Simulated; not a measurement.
# Relaxation around a B interstitial in B

A B interstitial in B, a crystal with space group R3̄m: charge state −1, in a supercell of 97 atoms whose total spin moment was set to 2 μB. The atoms were relaxed with PBEsol.

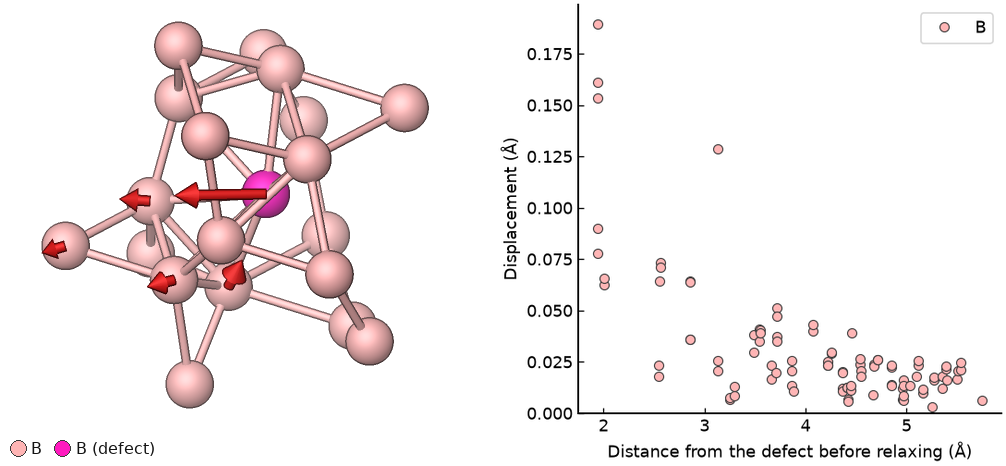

Left: the surroundings of the defect before relaxing, with arrows 3 times as long as the displacements. Right: how far each other atom moves.

The nearest neighbours of the B atom are seven B. Some of them move toward it and others away: B from 1.94–2.01 Å to 1.73–1.98 Å. B itself leaves the site's centre by 0.48 Å. The largest displacement of another atom is 0.19 Å; beyond 4.9 Å, half the shortest distance between a defect and its periodic image, no atom moves by more than 0.03 Å.

Run time: 2.5 min on 4 threads of Arm Neoverse V1, shared host (relaxation of atoms, PBEsol, spin-polarised, B, 97 atoms, charge -1, k-mesh 1×1×1, cutoff 420 eV).
